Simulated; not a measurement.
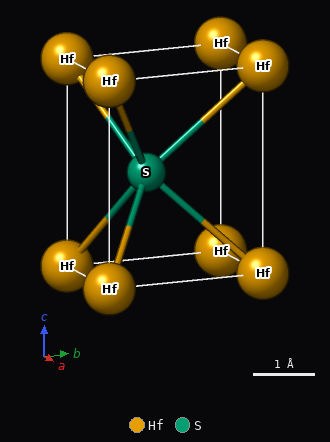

*The input geometry (ball-and-stick view of the cell of the calculation, seen slightly off an axis).*

Near neighbours in the crystal (not all of them lie inside the picture): Hf has 6 S at 2.60 Å; S has 6 Hf at 2.60 Å.

Single-point calculation, with input and output: HfS (charge +0.1)

The run: single-point calculation of HfS (2 atoms in the cell, total charge +0.1). Method and program: DFT PBE, scalar-relativistic, plane waves, PAW, no spin polarisation.

The structure derives from a Materials Project entry.

Input file
```yaml
crystal:
  lattice:
    - [3.3851959966, 0.0, 0.0]
    - [-1.6925979983, 2.9316657298, 0.0]
    - [0.0, 0.0, 3.42923596]
  atoms:
    - { symbol: Hf, position: [0.0, 0.0, 0.0] }
    - { symbol: S, position: [0.66666667, 0.33333333, 0.5] }
total_charge: 0.1
basis:
  ecutwfc: 420
  fft_grid_basis: typed
kpoints:
  mp_grid: { grid: [9, 9, 8] }
hamiltonian:
  xc: pbe
scf:
  occupations: { method: gaussian, width: 0.05 }
output:
  forces: true
  stress: true
  eigenvalues: true
  bader: true
  write_density: true
  volumetric_format: npy
```

Run on 1 thread of Arm Neoverse V2, 24 GiB of memory available, shared host.

Command:
```bash
dft run input.yaml --threads 1 --pin off --max-ram 2560MiB --backend cpu --events-out ev --progress --plain --runs-dir out
```

Log
```
Engine: dft, aarch64-unknown-linux-gnu
Pseudopotentials: kind: paw
Pseudopotential: Hf, paw, valence charge 26, recommended cutoff 420 eV (normal), Hf.paw
Pseudopotential: S, paw, valence charge 6, recommended cutoff 420 eV (normal), S.paw
Functional definition: PBE
  parameter kappa = 0.804
  parameter beta = 0.06672455060314922
  exchange = pbe_x(kappa = kappa, mu = beta*pi^2/3)
  correlation = pbe_c(beta = beta)
Crystal: 2 atoms, lattice volume = 34.033 Å³
Basis set: ecut = 420 eV, 671 PW (Γ), exchange–correlation on 48×48×48 points (8 copies of the dense FFT grid, shifted against one another)
Bands: 20, of which v1, the nominal top of the filled ones, is band 16 counted from 1 (15 counted from 0)
Symmetry: 12 space group operations
Space group: P-6m2 (ITA 187), of the structure as read, at distance tolerance 3.2e-5 Å
k-points: 60 of 648 (time reversal used)
Non-local potential: Hf, projectors of the file, l = 0: 3, l = 1: 2, l = 2: 2, l = 3: 3
Non-local potential: S, projectors of the file, l = 0: 2, l = 1: 2, l = 2: 2
PAW form: soft (Blöchl's): semilocal exchange-correlation on the pseudo side does not see the compensation charge
PAW one-centre angular grid: Hf, 590 points (default); XC on 64 Gauss nodes
PAW one-centre angular grid: S, 110 points (default); XC on 64 Gauss nodes
Initial density: superposition of atomic densities (neutral atoms scaled as one to the charged cell's electrons: chi_scale 0, normalization atom), corrected by the library's trained network
Initial wavefunctions: pseudopotential atomic-orbital guess
Functional: x = pbe(κ = 0.804, μ = 0.2195149727645171), c = pbe(β = 0.06672455060314922)
SCF iter   1: F=—  HF=-16628.271572 eV  |F-HF|=—  |Δ(HF+E_count)|=         —  Δρ=1.62e-2  dr2=8.16e-2  ethr=1.77e-3  ⟨swp⟩=5.1  Hψ=5167  notcnv=0
preconditioner: auto → none  [metal: Δε(μ)=0.029 eV  Ē_g=17.632 eV  σ=0.050 eV  W_gap=0.31  n_scr=8 (ndim 8)  ℏωp=34.8 eV  f_vac=0.000  D(μ)=0.93/eV (n_scr^D=8)  sad-step TF]
SCF iter   2: F=—  HF=-16628.248150 eV  |F-HF|=—  |Δ(HF+E_count)|=   2.34e-2  Δρ=7.26e-3  dr2=1.95e-2  ethr=2.56e-4  ⟨swp⟩=3.0  Hψ=2841  notcnv=0  defer=3
SCF iter   3: F=—  HF=-16628.239648 eV  |F-HF|=—  |Δ(HF+E_count)|=   8.50e-3  Δρ=1.54e-3  dr2=5.87e-4  ethr=6.12e-5  ⟨swp⟩=2.0  Hψ=2394  notcnv=0  defer=3
SCF iter   4: F=—  HF=-16628.238898 eV  |F-HF|=—  |Δ(HF+E_count)|=   7.50e-4  Δρ=6.22e-4  dr2=5.41e-5  ethr=1.84e-6  ⟨swp⟩=2.0  Hψ=2151  notcnv=0  defer=3
SCF iter   5: F=—  HF=-16628.239370 eV  |F-HF|=—  |Δ(HF+E_count)|=   4.71e-4  Δρ=6.77e-4  dr2=2.82e-4  ethr=1.70e-7  ⟨swp⟩=2.5  Hψ=2220  notcnv=0  defer=3
SCF iter   6: F=—  HF=-16628.239291 eV  |F-HF|=—  |Δ(HF+E_count)|=   7.87e-5  Δρ=5.09e-5  dr2=3.55e-7  ethr=1.70e-7  ⟨swp⟩=2.0  Hψ=1926  notcnv=0  defer=3
SCF iter   7: F=-16628.239325 eV  HF=-16628.239325 eV  |F-HF|=1.54e-8  |Δ(HF+E_count)|=   3.38e-5  Δρ=1.08e-5  dr2=1.03e-8  ethr=3.13e-10  ⟨swp⟩=6.0  Hψ=5529  notcnv=0
SCF 1 converged in 7 iterations: F = -16628.239325 eV  dr2 = 1.03e-8
  greatest PAW one-centre occupation: 0.998 electrons in one spin orbital (limit 2), on the Hf atom at site 0 (counted from 0), in its partial waves of l = 0
SCF converged after 7 iterations
Free energy (F): -16628.239325 eV
Harris-Foulkes:  -16628.239325 eV  (|F-HF|=1.54e-8)
Internal energy: -16628.237876 eV  (E = F + TS)
E sigma→0 (E₀):  -16628.238600 eV
Entropy (-TS):   -0.001449 eV (-0.724 meV/atom)
Fermi energy:    18.150530 eV
--- Per-component energies (eV) ---
  E_band       = 38.072832
  E_kinetic    = 532.131644
  E_local      = -5665.291939  (includes V_loc(G=0)·N_el)
  E_nonlocal   = -1216.786892
  E_hartree    = 2661.127928
  E_xc         = -397.798753
  E_vxc        = -354.861540  (∫ρ·V_xc dr)
  E_paw        = -7526.872013  (= ΣΔE_a)
  E_vpaw       = 1420.627141  (= ΣTr[D̂ρ^β])
  E_aug_tail   = 0.000000  (compensation charges beyond the density's cutoff)
  E_ewald      = -5014.747851
  E_smearing   = -0.001449  (= −TS)
  E_closure    = 0.000000  (closes the sum)
  E_deformation_potential = 2.471559  (in the stress; not in F)
  Σ components = -16628.239325   (vs F -16628.239325, Δ=0.00e0)
--- Forces (eV/Å), atoms counted from 1 ---
  atom   1  Hf     0.00000000     0.00000000     0.00000000
  atom   2  S     -0.00000000     0.00000000     0.00000000
  max |Σ_I F_I| component: 2.04e-16 eV/Å
--- Stress (GPa, compression-positive) ---
        4.492057      -0.000000      -0.000000
       -0.000000       4.492057      -0.000000
       -0.000000      -0.000000       4.949727
  P = ⅓ Tr σ = 4.6446 GPa (46.446 kbar)
--- Band table (eV; the first three rows and the last of 60) ---
  k-point 0: bands = ["-44.0083", "-12.7517", "-12.5242", "-12.5242", "2.3412", "6.0109", "6.0109", "6.0128", "6.0128", "6.0128", "6.0425", "6.0833", "14.6401", "14.6401", "14.8580", "15.5350", "20.2549", "21.2121", "21.2121", "21.5981"]
  k-point 1: bands = ["-44.0071", "-12.7941", "-12.5208", "-12.5208", "2.5293", "6.0075", "6.0075", "6.0091", "6.0171", "6.0171", "6.0423", "6.0833", "13.4263", "14.7167", "14.7167", "16.7978", "20.0203", "20.0203", "20.7079", "22.5346"]
  k-point 2: bands = ["-44.0043", "-12.8947", "-12.5127", "-12.5127", "3.0280", "6.0017", "6.0017", "6.0022", "6.0249", "6.0249", "6.0407", "6.0834", "11.7266", "14.8962", "14.8962", "18.3374", "19.0444", "19.0444", "21.6911", "22.2114"]
  k-point 59: bands = ["-43.9810", "-12.9195", "-12.7636", "-12.7295", "4.1433", "6.0153", "6.0178", "6.0233", "6.0236", "6.0407", "6.0683", "6.1103", "11.4061", "12.0845", "13.5569", "18.3100", "21.1342", "22.5232", "22.8457", "24.2680"]
--- Bader charges: 2 sites ---
  site symbol  charge [e]  shift [e]
     0     Hf      1.4389     0.0004
     1      S     -1.3389     0.0004
  estimated error of the sums over rays = 4.8e-4 e
```

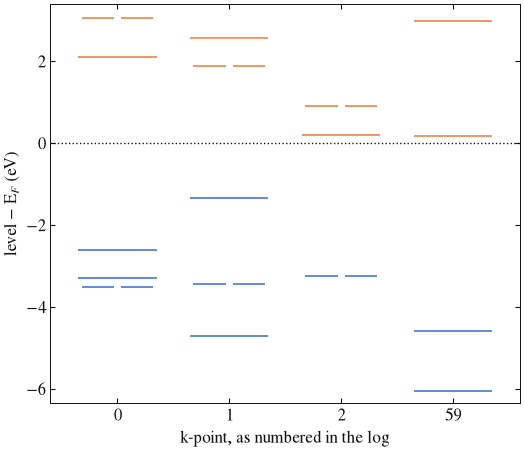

*Kohn–Sham levels near the Fermi level (dotted) at the few k-points that the log prints; levels within 0.02 eV of each other stand side by side.*

The system is metallic on the full mesh.

Results in brief

| quantity | value |
| --- | --- |
| outcome | converged |
| space group (tolerance 0.01 Å) | P-6m2 (187) |
| electrons treated | 31.900 |
| free energy | −16628.2393 eV |
| Fermi energy | 18.151 eV |
| gap on the k-point mesh | none (metallic) |
| pressure | 4.64 GPa |
| largest force (length of the vector) | under 0.001 eV/Å |
| wall time | 13 s |
| peak memory | 0.33 GiB |

Notes

Spin–orbit coupling is left out, which matters for Hf.
